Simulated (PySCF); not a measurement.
# PbS: bond curves at several levels of theory

What are the lowest state that PBE0 finds, the bond length, vibrational wavenumber and bond energy of PbS, and how much do these hang on the method?

Method: Pb def2-SVP with ECP60, S def2-SVP, scalar-relativistic core potentials; program: PySCF 2.14.0.

## 1. The job

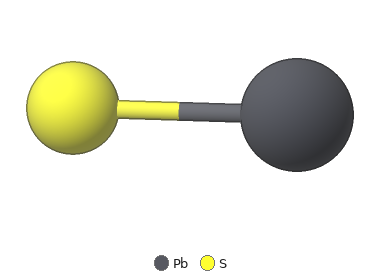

The two atoms at the starting distance (lead dark grey, sulfur yellow).

A driver script around PySCF takes these settings:

* atoms: Pb, S
* charge: 0
* basis: Pb def2-SVP with ECP60, S def2-SVP
* Hamiltonian: scalar-relativistic core potentials
* basis functions: 44
* electrons treated: 38
* masses in u: 207.9766, 31.9721
* levels: PBE0, PBE, r²SCAN, B3LYP, TPSSh, BLYP, CAM-B3LYP, HF, MP2, SCS-MP2, CCSD, CCSD(T)
* grid: 80 radial by 434 angular points
* occupations: held fixed by the projection of orbital angular momentum
* dissociation limit: Pb + S, each in its ground configuration
* starting distance in angstrom: 2.380
* values of 2S to try: 0, 2, 4

The run is started by

```
> OMP_NUM_THREADS=1 python dia.py task.json out
```

The runs that follow: First curve: PBE0; Higher solutions at PBE0; PBE; r²SCAN (meta-GGA); B3LYP (global hybrid GGA); TPSSh (hybrid meta-GGA); BLYP (GGA); CAM-B3LYP (range-separated hybrid); RHF; Correlated methods on the Hartree–Fock reference.

Before running it: what results should come out? Wanted: for each run, Re; ωe; De; μ.

**Answer**, as computed:

Lowest PBE0 solution found, without spin–orbit coupling: ¹Σ⁺ (singlet), closed shell. State 2 has its PBE0 minimum 1.89 eV higher. State 3 has its PBE0 minimum 4.42 eV higher. The other levels ran on the lowest alone.

```
      level    Re (Å)  ωe (cm⁻¹)  De (eV)  μ (D)
        RHF     2.284        484     1.90  -4.65
    RHF-MP2     2.325        436     4.10    n/a
RHF-SCS-MP2     2.325        438     3.93    n/a
   RHF-CCSD     2.317        448     3.67    n/a
RHF-CCSD(T)     2.343        417     4.00    n/a
        PBE     2.341        422     4.93  -3.56
       BLYP     2.363        407     4.78  -3.39
     r²SCAN     2.321        440     4.60  -3.84
      TPSSh     2.323        438     4.62  -3.93
      B3LYP     2.330        434     4.49  -3.69
       PBE0     2.308        451     4.47  -3.92
  CAM-B3LYP     2.296        464     4.25  -3.82
   measured  2.286863      429.4      n/a    n/a
```

De is counted to Pb + S in their ground configurations. A positive dipole means Pb(−)S(+).

Measured values: Huber and Herzberg, Constants of Diatomic Molecules, 1979.

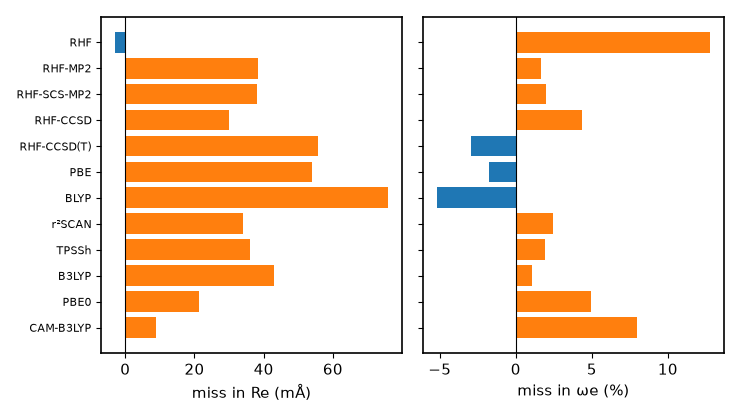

How far each level lies from the measured constants.

In words: Against the measured constants, the bond length is nearest at RHF (-3 mÅ) and farthest at BLYP (+76 mÅ); the wavenumber is nearest at B3LYP (+1.1 %) and farthest at RHF (+12.8 %). Hartree–Fock makes the bond too short and too stiff against this reference, as it mostly does. PBE has the long and soft bond that GGAs tend to give. In a basis this small the correlated methods are far from their limit, so the ranking is that of method and basis together. Of the levels with a De here, RHF gives the least (1.90 eV) and PBE the most (4.93 eV).

Correlated steps freeze 9 core orbitals. These are scalar-relativistic numbers at best; spin–orbit coupling would shift them, the dissociation energy most. T1 is 0.028 near the minimum (highest on the curve 0.057), which may point to more than one leading configuration.

**Sources of the measured values.**

Huber and Herzberg, Constants of Diatomic Molecules, 1979 reports, for the gas: bond length Re 2.28686 Å; harmonic wavenumber ωe 429.4 cm⁻¹.
